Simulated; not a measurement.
# Bands by layer and vacuum level of monolayer T-MgBr2, strain +4 %, part 2 of 2

Wanted: the bands by layer, the work function or ionisation potential, and valence spectra of monolayer T-MgBr2, strain +4 %.

DFT, PBEsol, plane-wave PAW, scalar-relativistic; PAW set soft_1.

So far, gap on the k-mesh (eV): step 2 (relaxing the atoms) 4.69.

## (3) Bands by layer

The main run: bands along the zone's path, the projected DOS and the planar potential.

File input.yaml:

```yaml
crystal:
  lattice:
    - [3.9623999997, 0.0, 0.0]
    - [-1.9811999999, 3.4315390597, 0.0]
    - [0.0, 0.0, 18.13]
  atoms:
    - { symbol: Br, position: [0.3333333333, 0.6666666667, 0.5796407029] }
    - { symbol: Mg, position: [0.0, 0.0, 0.5] }
    - { symbol: Br, position: [0.6666666667, 0.3333333333, 0.4203592971] }
kpoints:
  mp_grid: { grid: [12, 12, 1] }
scf:
  occupations: { method: fermi_dirac, width: 0.02 }
  n_extra_bands: 8
hamiltonian:
  xc: pbesol
  pseudopotentials: { kind: paw, paw: { folder: soft_1 }, xc_functional: pbe }
output:
  forces: true
  write_potential: true
  volumetric_format: []
  dos:
    projected: true
    de: 0.05
    e_range: [-30, 12]
    method: { smearing: { sigma: 0.12, scheme: gaussian } }
  eigenstates:
    kpoints:
      - [0.33333333, 0.33333333, 0.0]
      - [0.31666667, 0.31666667, 0.0]
      - [0.3, 0.3, 0.0]
      - [0.28333333, 0.28333333, 0.0]
      - [0.26666667, 0.26666667, 0.0]
      - [0.25, 0.25, 0.0]
      # [... 40 more points ...]
      - [0.36666667, 0.26666667, 0.0]
      - [0.35, 0.3, 0.0]
    e_range: [-8.0, 6.0]
    unfold:
      supercell_matrix: [[1, 0, 0], [0, 1, 0], [0, 0, 1]]
      layers:
        axis: 3
        edges: [0.19973, 0.440269, 0.466906, 0.533094, 0.559731, 0.80027]
```

On the command line:

```bash
$ dft run input.yaml --threads 4 --pin off --max-ram 11264MiB --backend cpu --events-out ev --progress --plain --runs-dir out
```

Numbers of over 12 decimals in the logs are rounded to 6 here.

Output:

```text
[...]
Crystal: 3 atoms, lattice volume = 246.516 Å³
Basis set: ecut = 420 eV, 4849 PW (Γ), exchange–correlation on 54×54×250 points (8 copies of the dense FFT grid, shifted against one another)
Bands: 20, of which v1, the nominal top of the filled ones, is band 12 counted from 1 (11 counted from 0)
Symmetry: 12 space group operations
[...]
k-points: 19 of 144
[...]
SCF iter   1: F=—  HF=-7389.745708 eV  |F-HF|=—  |Δ(HF+E_count)|=         —  Δρ=1.33e-2  dr2=8.13e-1  ethr=3.10e-3  ⟨swp⟩=9.2  Hψ=2444  notcnv=0
[...]
SCF iter   7: F=-7389.487906 eV  HF=-7389.487906 eV  |F-HF|=3.81e-8  |Δ(HF+E_count)|=   4.77e-7  Δρ=3.13e-6  dr2=4.52e-8  ethr=4.17e-10  ⟨swp⟩=18.1  Hψ=3383  notcnv=0
SCF 1 converged in 7 iterations: F = -7389.487906 eV  dr2 = 4.52e-8
[...]
NSCF: frozen V_eff on 48 k-points
SCF converged after 7 iterations
Free energy (F): -7389.487906 eV
[...]
Internal energy: -7389.487906 eV  (E = F + TS)
E sigma→0 (E₀):  -7389.487906 eV
Fermi energy:    -1.981272 eV
[...]
--- Forces (eV/Å), atoms counted from 1 ---
  atom   1  Br     0.00000000     0.00000000     0.02677539
  atom   2  Mg    -0.00000000     0.00000000     0.00000000
  atom   3  Br     0.00000000    -0.00000000    -0.02677539
  max |Σ_I F_I| component: 1.85e-17 eV/Å
--- Band table (eV; the first three rows and the last of 19) ---
  k-point 0: bands = [... 8 lower, -4.7329, -4.4978, -4.3621, -4.3621, 0.3304, 1.5198, 2.9895, 3.0117, ... 4 higher]
  k-point 1: bands = [... 8 lower, -4.7998, -4.5488, -4.4098, -4.3706, 0.5944, 1.7687, 3.0393, 3.0693, ... 4 higher]
  k-point 2: bands = [... 8 lower, -4.9587, -4.9329, -4.4114, -4.3708, 1.1733, 2.2621, 3.1132, 3.2382, ... 4 higher]
  k-point 18: bands = [... 8 lower, -6.5005, -5.7665, -4.6884, -4.6884, 2.1455, 4.1562, 4.1562, 4.8405, ... 4 higher]
```

The job ended after 9.1 s (4 threads of Intel Xeon at 2.50GHz (Skylake/Cascade Lake), shared host; peak memory 0.56 GiB).

Numbers from this step:

```yaml
free_energy: -7389.4879 eV
fermi_energy: -1.981 eV
gap_on_the_k_mesh: 4.693 eV
zero_of_energy: valence-band maximum
share_of_occupied_states_in_no_projected_shell: 0.0109 of the occupied states in the window
ionisation_potential_upper_face: 7.574 eV
ionisation_potential_lower_face: 7.574 eV
```

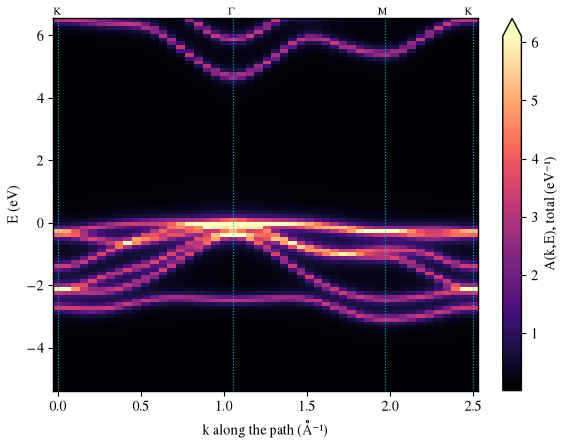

A(k,E), total over k along the path and E. Zero: valence-band maximum.

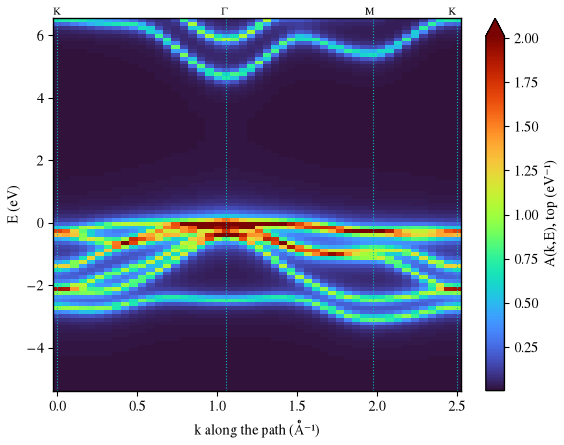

A(k,E), top over k along the path and E. Zero: valence-band maximum.

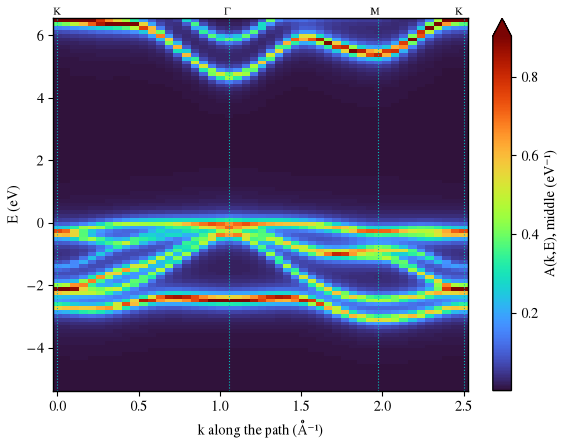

A(k,E), middle over k along the path and E. Zero: valence-band maximum.

Peaks of A(k,E) at the labelled points: for each region the eleven nearest the zero at most, each over 6 % of that point's highest, and the highest may be left out; weight and spread sum the levels within three half widths or 0.3 eV, so near peaks share levels. Peaks of the spectral function, the first 40 of 48 rows:

| point | weight on | E (eV) | A (1/eV) | weight near the peak | rms spread of levels (eV) |
| --- | --- | --- | --- | --- | --- |
| K | total | -2.72 | 3.383 | 1 | 0 |
| K | total | -2.14 | 6.537 | 2 | 0 |
| K | total | -1.4 | 3.362 | 1 | 0 |
| K | total | -0.32 | 6.386 | 2 | 0 |
| K | total | 6.5 | 3.172 | 1 | 0 |
| K | top | -2.72 | 0.983 | 0.289 | 0 |
| K | top | -2.14 | 1.948 | 0.595 | 0 |
| K | top | -1.4 | 1.253 | 0.377 | 0 |
| K | top | -0.32 | 2.062 | 0.646 | 0 |
| K | top | 6.5 | 0.73 | 0.23 | 0 |
| K | middle | -2.72 | 0.59 | 0.174 | 0 |
| K | middle | -2.14 | 1.233 | 0.381 | 0 |
| K | middle | -1.4 | 0.175 | 0.045 | 0 |
| K | middle | -0.32 | 0.909 | 0.285 | 0 |
| K | middle | 6.5 | 1.197 | 0.378 | 0 |
| Γ | total | -2.46 | 3.211 | 1 | 0 |
| Γ | total | -0.36 | 7.281 | 3 | 0.111 |
| Γ | total | -0.02 | 7.977 | 3 | 0.064 |
| Γ | total | 4.7 | 3.2 | 1 | 0 |
| Γ | total | 5.88 | 3.239 | 1 | 0 |
| Γ | top | -2.46 | 0.82 | 0.254 | 0 |
| Γ | top | -0.36 | 2.5 | 0.987 | 0.108 |
| Γ | top | -0.02 | 2.821 | 1.03 | 0.061 |
| Γ | top | 4.7 | 0.904 | 0.282 | 0 |
| Γ | top | 5.88 | 1.034 | 0.32 | 0 |
| Γ | middle | -2.46 | 1.033 | 0.324 | 0 |
| Γ | middle | -0.36 | 0.703 | 0.345 | 0.117 |
| Γ | middle | -0.12 | 0.739 | 0.471 | 0.154 |
| Γ | middle | 4.7 | 0.566 | 0.178 | 0 |
| Γ | middle | 5.88 | 0.387 | 0.12 | 0 |
| M | total | -3.08 | 3.279 | 1 | 0 |
| M | total | -2.46 | 3.281 | 1 | 0 |
| M | total | -1.08 | 3.764 | 2 | 0.122 |
| M | total | -0.86 | 3.859 | 2 | 0.122 |
| M | total | -0.3 | 6.507 | 2 | 0 |
| M | total | 5.42 | 3.206 | 1 | 0 |
| M | top | -3.08 | 0.954 | 0.29 | 0 |
| M | top | -2.46 | 1.028 | 0.314 | 0 |
| M | top | -1.08 | 1.214 | 0.638 | 0.122 |
| M | top | -0.86 | 1.222 | 0.638 | 0.122 |

The DOS has structure finer than the step of the table below, so its rows give means over 1 eV, whole bins alone (the curve runs from -15.1 to 8.76 eV). Peaks (eV: height): total -12.7: 9.71, -2.3: 4.39, -0.9: 5.33, -0.1: 8.45; Br 4p -2.3: 3.98, -0.9: 5.20, -0.1: 8.38; Br 4s -12.7: 9.60; Mg 3s -13.1: 0.338, -2.8: 0.662, 5.0: 0.231, 6.1: 1.15; Mg 3p* 7.0: 2.39, 7.5: 3.78, 8.2: 4.03, 8.6: 3.70.

* holds the states left over by the projection beside any projected weight of its own. DOS against E, zero at the valence-band maximum; means over each step; values in states/eV/cell:

| E (eV) | total | Br 4p | Br 4s | Mg 3s | Mg 3p* |
| --- | --- | --- | --- | --- | --- |
| -14 | 0.00774 | 3.8e-5 | 0.00607 | 0.00163 | 0 |
| -13 | 3.90 | 0.0162 | 3.71 | 0.168 | 0 |
| -12 | 0.0937 | 1.1e-4 | 0.0930 | 5.2e-4 | 0 |
| -11 | 0 | 0 | 0 | 0 | 0 |
| -10 | 0 | 0 | 0 | 0 | 0 |
| -9 | 0 | 0 | 0 | 0 | 0 |
| -8 | 0 | 0 | 0 | 0 | 0 |
| -7 | 0 | 0 | 0 | 0 | 0 |
| -6 | 0 | 0 | 0 | 0 | 0 |
| -5 | 0 | 0 | 0 | 0 | 0 |
| -4 | 0 | 0 | 0 | 0 | 0 |
| -3 | 1.58 | 1.22 | 0.0401 | 0.312 | 0.0112 |
| -2 | 2.64 | 2.47 | 0.0347 | 0.0812 | 0.0573 |
| -1 | 3.80 | 3.71 | 0.00389 | 0.0131 | 0.0746 |
| 0 | 3.97 | 3.94 | 0.00156 | 0.00315 | 0.0314 |
| 1 | 0 | 0 | 0 | 0 | 0 |
| 2 | 0 | 0 | 0 | 0 | 0 |
| 3 | 0 | 0 | 0 | 0 | 0 |
| 4 | 5.7e-4 | 8.1e-5 | 9.2e-5 | 3.6e-4 | 3.5e-5 |
| 5 | 0.288 | 0.0509 | 0.0285 | 0.171 | 0.0376 |
| 6 | 1.77 | 0.334 | 0.0610 | 0.912 | 0.465 |
| 7 | 1.77 | 0.0430 | 0.00631 | 0.0943 | 1.62 |
| 8 | 3.48 | 0.0577 | 0.00417 | 0.0538 | 3.37 |

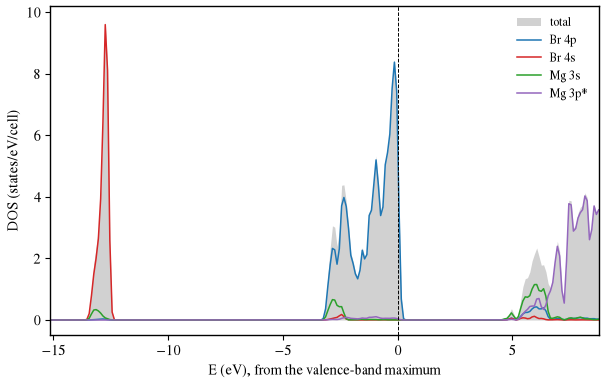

DOS, plotted against E.

Sums over each group's atoms; a table of it gives point samples, which can step over narrow peaks. DOS of the group against E, zero at the valence-band maximum; values in states/eV:

| E (eV) | layer 1: Br 4p | layer 3: Br 4p | layer 1: Br 4s | layer 3: Br 4s | layer 2: Mg 3s |
| --- | --- | --- | --- | --- | --- |
| -15.0 | 0 | 0 | 0 | 0 | 0 |
| -12.5 | 0.00113 | 0.00113 | 0.820 | 0.820 | 0.00931 |
| -10.0 | 0 | 0 | 0 | 0 | 0 |
| -7.5 | 0 | 0 | 0 | 0 | 0 |
| -5.0 | 0 | 0 | 0 | 0 | 0 |
| -2.5 | 1.49 | 1.49 | 0.0776 | 0.0776 | 0.437 |
| 0.0 | 2.60 | 2.60 | 6.9e-4 | 6.9e-4 | 0.00268 |
| 2.5 | 0 | 0 | 0 | 0 | 0 |
| 5.0 | 0.0176 | 0.0176 | 0.0157 | 0.0157 | 0.132 |
| 7.5 | 0.0237 | 0.0237 | 0.00331 | 0.00331 | 0.0636 |

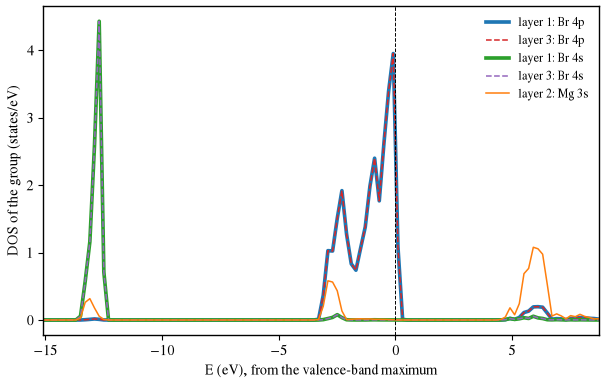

DOS of the group, plotted against E.

This run's widths, added to any smearing of the DOS itself: Gaussian 0.35 eV, Lorentzian 0.2 eV plus 0.03 an eV of depth. Table of intensity by binding energy, zero at the valence-band maximum; values in % of the maximum within 13 eV:

| binding energy (eV) | 21.2 eV | 150 eV | 600 eV | 1486.7 eV | 9251.7 eV |
| --- | --- | --- | --- | --- | --- |
| -1 | 2.77 | 1.97 | 2.83 | 2.84 | 0.871 |
| 0 | 75.3 | 51.2 | 75.3 | 75.3 | 21.7 |
| 1 | 67.8 | 46.5 | 68.0 | 68.0 | 19.7 |
| 2 | 40.3 | 28.8 | 41.2 | 41.2 | 12.5 |
| 3 | 22.7 | 18.8 | 24.8 | 24.7 | 8.09 |
| 4 | 1.74 | 1.49 | 1.94 | 1.97 | 0.730 |
| 5 | 0.689 | 0.712 | 0.860 | 0.891 | 0.418 |
| 6 | 0.388 | 0.545 | 0.589 | 0.630 | 0.381 |
| 7 | 0.252 | 0.540 | 0.517 | 0.574 | 0.434 |
| 8 | 0.178 | 0.648 | 0.559 | 0.641 | 0.573 |
| 9 | 0.133 | 0.923 | 0.735 | 0.867 | 0.867 |
| 10 | 0.103 | 1.60 | 1.21 | 1.45 | 1.55 |
| 11 | 0.0824 | 3.77 | 2.77 | 3.36 | 3.73 |
| 12 | - | 19.6 | 14.2 | 17.4 | 19.6 |
| 13 | - | 85.4 | 61.8 | 75.3 | 85.0 |
| 14 | - | 9.73 | 7.06 | 8.58 | 9.62 |
| 15 | - | 2.65 | 1.94 | 2.35 | 2.62 |

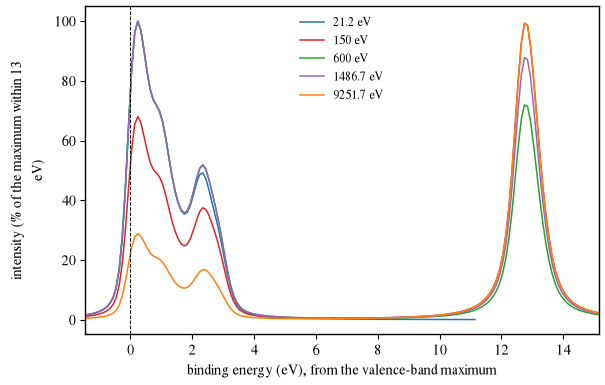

Intensity against binding energy.

Maxima picked by a test of local sharpness, so broad peaks and shoulders can be missing; peaks within 0.45 eV of a curve's cut are left out. Valence peaks, by row:

| photon energy (eV) | binding energy (eV) | height (% of the maximum within 13 eV) | main shell | its share (%) |
| --- | --- | --- | --- | --- |
| 21.2 | 2.319 | 49.37 | Br 4p | 99.73 |
| 21.2 | 0.2191 | 100 | Br 4p | 99.99 |
| 150 | 12.77 | 100 | Br 4s | 99.07 |
| 150 | 2.369 | 37.62 | Br 4p | 87.8 |
| 150 | 0.2191 | 68.06 | Br 4p | 99.39 |
| 600 | 12.77 | 72.45 | Br 4s | 99.01 |
| 600 | 2.319 | 51.81 | Br 4p | 94.84 |
| 600 | 0.2191 | 100 | Br 4p | 99.8 |
| 1487 | 12.77 | 88.42 | Br 4s | 99.28 |
| 1487 | 2.319 | 51.98 | Br 4p | 94.52 |
| 1487 | 0.2191 | 100 | Br 4p | 99.79 |
| 9252 | 12.77 | 100 | Br 4s | 99.78 |
| 9252 | 2.369 | 16.89 | Br 4p | 82.88 |
| 9252 | 0.2191 | 28.87 | Br 4p | 99.31 |

From the valence-band maximum. Planar mean, electrostatic potential against z:

| z (Å) | planar mean, electrostatic potential (eV) |
| --- | --- |
| 0 | 7.57 |
| 1 | 7.57 |
| 2 | 7.57 |
| 3 | 7.57 |
| 4 | 7.57 |
| 5 | 7.56 |
| 6 | 7.33 |
| 7 | 1.72 |
| 8 | -3.64 |
| 9 | -5.43 |
| 10 | -2.51 |
| 11 | -0.260 |
| 12 | 7.21 |
| 13 | 7.56 |
| 14 | 7.57 |
| 15 | 7.57 |
| 16 | 7.57 |
| 17 | 7.57 |

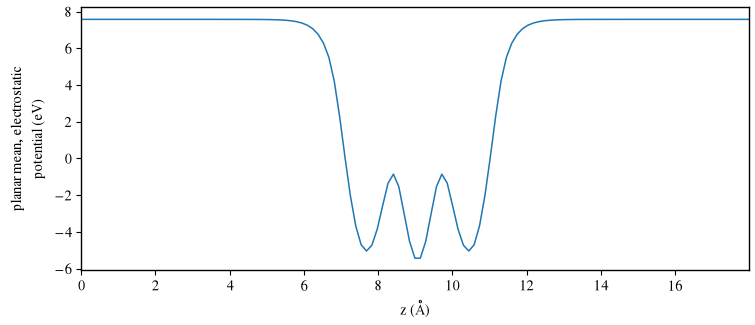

Planar mean, electrostatic potential against z.

The intensity has structure finer than the step of the table below, so its rows give means over 2 eV, whole bins alone (the curve runs from -15.1 to 1.46 eV). Peaks (eV: height): Br K-beta valence -0.7: 100.0; Br K-beta valence, E along x -0.9: 100.0; Br K-beta valence, E along y -0.9: 100.0; Br K-beta valence, E along z -0.4: 103; Br L3-N1 -12.8: 99.8.

Shapes are the site's partial DOS without matrix elements, which overweights lines from ligand s bands. Table of intensity by emission energy less the core level's binding energy, zero at the valence-band maximum; means over each step; values in % of the unpolarised maximum:

| emission energy less the core level's binding energy (eV) | Br K-beta valence | Br K-beta valence, E along x | Br K-beta valence, E along y | Br K-beta valence, E along z | Br L3-N1 | Mg L2,3 |
| --- | --- | --- | --- | --- | --- | --- |
| -14 | 1.48 | 1.44 | 1.44 | 1.56 | 42.3 | 10.6 |
| -12 | 2.05 | 2.02 | 2.02 | 2.10 | 57.6 | 7.45 |
| -10 | 2.96 | 2.99 | 2.99 | 2.90 | 8.26 | 0.312 |
| -8 | 4.98 | 5.08 | 5.08 | 4.78 | 2.71 | 0.142 |
| -6 | 10.4 | 10.7 | 10.7 | 9.72 | 1.41 | 0.174 |
| -4 | 31.2 | 32.6 | 32.6 | 28.5 | 1.39 | 9.31 |
| -2 | 79.8 | 82.4 | 82.4 | 74.6 | 2.03 | 35.4 |
| 0 | 80.8 | 77.1 | 77.1 | 88.1 | 0.632 | 1.22 |

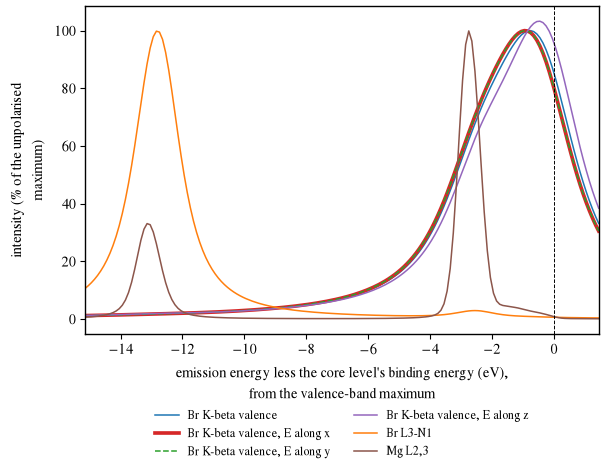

Intensity against emission energy less the core level's binding energy.

Window up to 8.8 eV. Shell moments, by row:

| element | shell | occupied states an atom | centre of occupied part (eV) | rms width of occupied part (eV) | centre up to the window's top (eV) | rms width up to the window's top (eV) |
| --- | --- | --- | --- | --- | --- | --- |
| Br | 4s | 1.945 | -12.61 | 1.493 | -12.14 | 3.255 |
| Br | 4p | 5.676 | -1.146 | 1.029 | -0.8338 | 1.81 |
| Mg | 3s | 0.5792 | -5.705 | 4.78 | 2.315 | 6.132 |
| Mg | 3p* | 0.1745 | -1.317 | 0.7895 | 7.536 | 1.617 |

The spectra weight each projected shell by its atomic cross section (Dirac–Hartree–Slater) and angular factor, for linear light with the analyser at 10° from the polarisation. Broadening, on top of any smearing of the DOS itself: a Gaussian of 0.35 eV and a Lorentzian of 0.2 eV plus 0.03 times the binding energy (full widths), Fermi edge at 20 K. Each atom is damped by exp[−depth/(λ cos θ)], θ = 75° from the normal, λ from the universal curve. Curves are cut 10 eV under the photon energy, above any shell that the free atom's threshold puts out of reach, or at the lower edge of the window: 11.2 eV at 21.2 eV, 15.2 eV at 150 eV, 15.2 eV at 600 eV, 15.2 eV at 1486.7 eV and 15.2 eV at 9251.7 eV. A star in tables and legends marks shells that hold the states left over by the projection (1.1 % of the filled ones), a stand-in for orbitals that the files don't project on. Dipole terms alone, which is rough above 3 keV; no background, satellites or final-state effects.

Share of each shell in the spectrum's area (%), by photon energy:

| shell | 21.2 eV | 150 eV | 600 eV | 1486.7 eV | 9251.7 eV |
| --- | --- | --- | --- | --- | --- |
| Br 4s | 0.0 | 47.4 | 31.2 | 35.8 | 68.7 |
| Br 4p | 99.9 | 50.6 | 67.8 | 63.5 | 30.8 |
| Mg 3s | 0.1 | 1.7 | 0.9 | 0.7 | 0.5 |

Cross sections used, in Mb an electron:

| shell | 21.2 eV | 150 eV | 600 eV | 1486.7 eV | 9251.7 eV |
| --- | --- | --- | --- | --- | --- |
| Br 4s | - | 0.046 | 0.0060 | 0.0013 | 2.9e-5 |
| Br 4p | 3.2 | 0.026 | 0.0050 | 8.7e-4 | 6.5e-6 |
| Mg 3s | 0.12 | 0.016 | 0.0013 | 1.8e-4 | 1.4e-6 |

Regions along c: top from 10.1 to 14.5 Å, middle from 8.5 to 9.7 Å.

States with weight above 0.08 nearest the zero at K of the zone, within the window kept, -3.1 to 6.5 eV (levels that the program groups as degenerate share a row):

| E (eV) | weight, total | weight, top | weight, middle |
| --- | --- | --- | --- |
| -2.71 | 1.00 | 0.29 | 0.17 |
| -2.14 | 2.00 | 0.59 | 0.38 |
| -1.40 | 1.00 | 0.38 | 0.04 |
| -0.33 | 2.00 | 0.65 | 0.28 |
| 6.51 | 1.00 | 0.23 | 0.38 |

States with weight above 0.08 nearest the zero at Γ of the zone, within the window kept, -3.1 to 6.5 eV (levels that the program groups as degenerate share a row):

| E (eV) | weight, total | weight, top | weight, middle |
| --- | --- | --- | --- |
| -2.46 | 1.00 | 0.25 | 0.32 |
| -0.37 | 2.00 | 0.69 | 0.19 |
| -0.14 | 1.00 | 0.30 | 0.16 |
| 0.00 | 2.00 | 0.73 | 0.13 |
| 4.69 | 1.00 | 0.28 | 0.18 |
| 5.88 | 1.00 | 0.32 | 0.12 |

States with weight above 0.08 nearest the zero at M of the zone, within the window kept, -3.1 to 6.5 eV (levels that the program groups as degenerate share a row):

| E (eV) | weight, total | weight, top | weight, middle |
| --- | --- | --- | --- |
| -3.08 | 1.00 | 0.29 | 0.18 |
| -2.45 | 1.00 | 0.31 | 0.16 |
| -1.09 | 1.00 | 0.32 | 0.13 |
| -0.85 | 1.00 | 0.31 | 0.17 |
| -0.29 | 1.00 | 0.30 | 0.18 |
| -0.29 | 1.00 | 0.38 | 0.04 |
| 5.42 | 1.00 | 0.24 | 0.30 |

The largest force component on a free atom is 0.027 eV/Å, so the atoms are at rest for these settings too.

## (4) Results

```json
{
  "ionisation potential": "7.57 eV",
  "electron affinity (Kohn–Sham)": "2.88 eV"
}
```

What this shows: The valence top of monolayer T-MgBr2, strain +4 % lies 7.57 eV below the vacuum and the lowest empty level 2.88 eV. The gap on the path is nearly direct (the least direct gap, at Γ, is within 0.03 eV). At 21.2 eV the valence spectrum has its highest listed peaks within 10.8 eV at 0.2 eV (Br 4p) and 2.3 eV (Br 4p). At 1486.7 eV the valence spectrum has its highest listed peaks within 13 eV at 0.2 eV (Br 4p), 2.3 eV (Br 4p) and 12.8 eV (Br 4s). The shell named is the one with most of the intensity, cross sections included, not always the one with most states there. In the main run, from 1486.7 eV towards hard X-rays the Br 4s share grows by 33 points, as its cross section falls more slowly with photon energy than those of the shells it gains on. The strain counts from the parent's lattice, not from this functional's own. The affinity uses the Kohn–Sham gap, which is too small, so the true affinity is lower and the true ionisation potential usually higher.

[Logs are printed without paths, hosts, clocks, repeated set-up lines and the standing remarks that a program may print on its own settings, such as how far it seeks lower states.]

[Hosts, paths, dates, database ids (printed as entryN), source tags and the programs' standing remarks are cut or masked in the printed files.]

[Maps of the electrostatic potential energy from the program leave out the sawtooth potential of an applied field or a dipole correction, so their vacuum need not be flat; work functions include it.]
